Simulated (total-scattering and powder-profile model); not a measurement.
# A simulated diffractometer scan of MgIn₂S₄

MgIn₂S₄ (space group Fd3̄m, No. 227), with a = 10.687 Å. The scan is simulated, not measured: kinematic lines for Cu Kα₁ radiation, an instrument's peak width, crystallites of 100 nm and a microstrain of 0.02 %, a background and counting noise; each point is the mean of four steps.

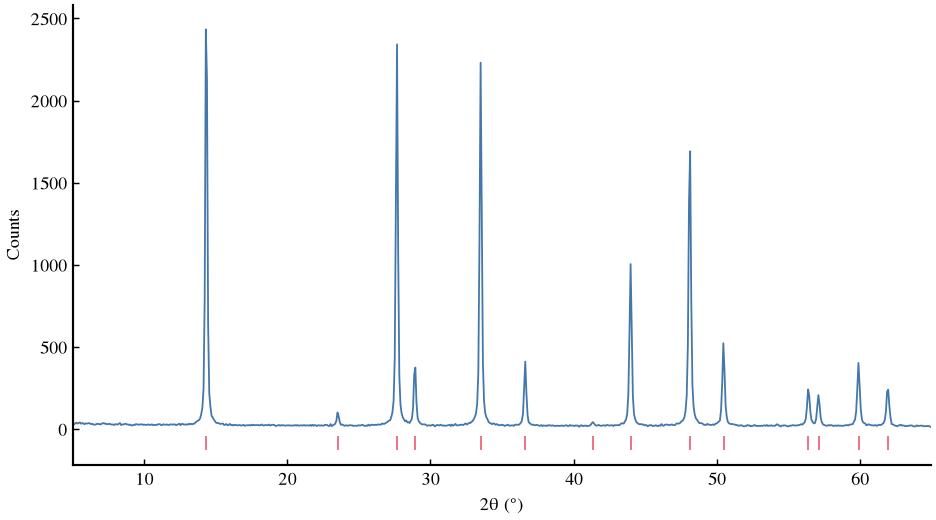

The ticks mark the lines that reach 0.4 % of the strongest; all 13 that reach 3 % of the strongest form maxima of their own. The highest peak, at 14.34°, is (111) with d = 6.170 Å.
